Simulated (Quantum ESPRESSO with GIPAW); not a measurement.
# ¹⁹F NMR spectrum of KY₃F₁₀, calculated

KY₃F₁₀ in the trigonal space group R3m. GIPAW with PBEsol, as programmed for Quantum ESPRESSO, gave the shielding tensors, after the atoms had been relaxed in the given cell. A straight line, fitted to 14 measured shifts of other solids with a scatter of 7.1 ppm, turns shielding into shift; the zero is CFCl₃. The spectrum is drawn from the tensors for spinning at 50 kHz in 14.1 T, with lines 2.0 ppm wide; couplings between nuclei are left out.

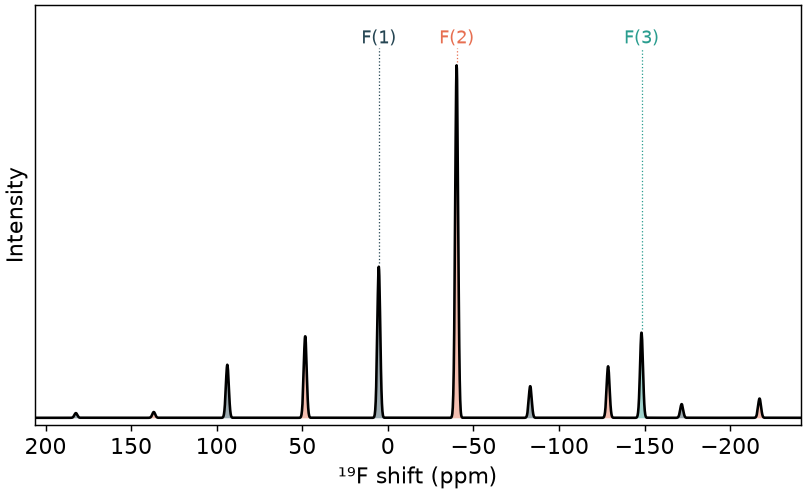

| site | neighbours | atoms in the computed cell | shift (ppm) |
| --- | --- | --- | --- |
| F(1) | two Y at 2.14 Å | 3 | 5.3 |
| F(2) | two Y and one K at 2.21 to 3.05 Å | 6 | −40.2 |
| F(3) | one K and three Y at 2.59 to 2.71 Å | 1 | −148.2 |

A line together with its sidebands counts the atoms of its site, here 3 : 6 : 1 from left to right. The scale runs to the left, so the line farthest to the right belongs to the most shielded site, F(3). Sidebands repeat each line at steps of 88.5 ppm, the spinning rate over the resonance frequency (565.1 MHz). NMR of KY₃F₁₀ has been measured on another structure (Fm3̄m).

Wall times in the study that this comes from, which may hold more runs than are used here (PBEsol, KY3F10, 14 atoms, k-mesh 3×3×3, cutoff 55 Ry), all on 4 MPI ranks of Arm Neoverse V1, shared host:

| program | run | wall time |
| --- | --- | --- |
| Quantum ESPRESSO's pw.x | SCF | 70 s |
| Quantum ESPRESSO's gipaw.x | NMR shieldings | 9.2 min |

Each time is that of one step. Some steps read the files of earlier runs, which need not all be listed here.

[This study's Quantum ESPRESSO runs used a patched development version (8.0dev).]
